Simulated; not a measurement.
# GdRh₂: constrained or rigid moments?

GdRh₂ in the cubic space group Fd3̄m; a = 7.531 Å. Both sets of couplings belong to the same ferromagnetic state, calculated with the LDA functional (a plane-wave cutoff of 420 eV and 8 × 8 × 8 k-points). One comes from small turns of the moments, whose directions were held while everything else could respond; the other from the magnetic force theorem: the moments turn rigidly by small angles and nothing else responds. Energies follow E = −Σ J(ij) e(i)·e(j) with each pair counted twice, so J > 0 favours parallel moments.

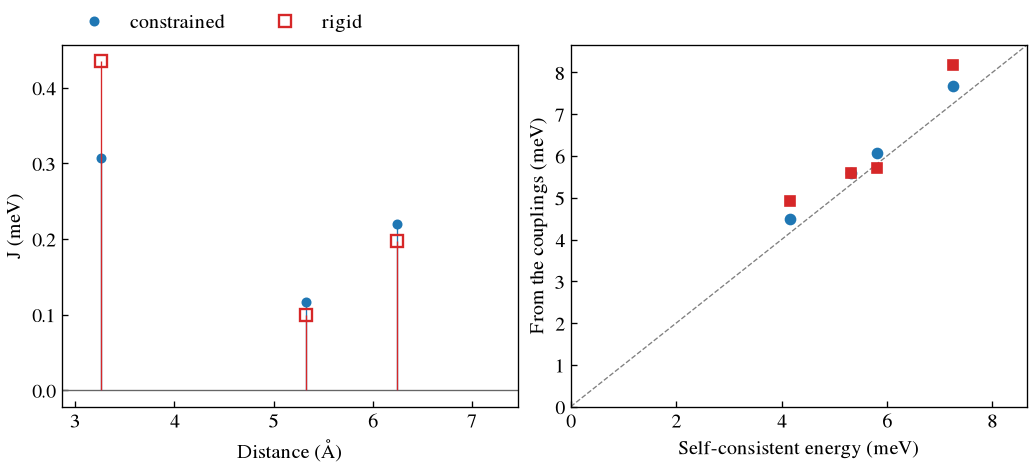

At 3.26 Å, where coupling is strongest, J is 0.31 meV with constrained and 0.43 meV with rigid moments. The second plot sets the energies of four other collinear orders, as the couplings predict them, against self-consistent runs (all per magnetic atom and from this state). The constrained set is off by 0.42 meV at most, the rigid one by 0.91 meV, so for these orders the constrained couplings come closer on the whole. Rigid moments are the cheaper approximation; they can miss the size of a coupling and at times its sign. This is the order of the calculation; it isn't set against experiment here. The cell is a computed one from the Materials Project, not a measured one.

Wall times of the underlying runs (LDA, spin-polarised, GdRh2, cutoff 420 eV), all on 4 threads of Intel Xeon Platinum 8488C (Sapphire Rapids), shared host:

| run | atoms | k-mesh | runs | wall time |
| --- | --- | --- | --- | --- |
| SCF | 6 | 8×8×8 | 1 | 10 s |
| SCF | 12 | 8×4×8 | 1 | 30 s |
| SCF | 12 | 8×8×4 | 2 | 17 s each |
| SCF, exchange couplings and bands, from a saved state | 6 | 8×8×8 | 2 | 30 s to 5.1 min each |

Each time is that of one step. Some steps read the files of earlier runs, which need not all be listed here.
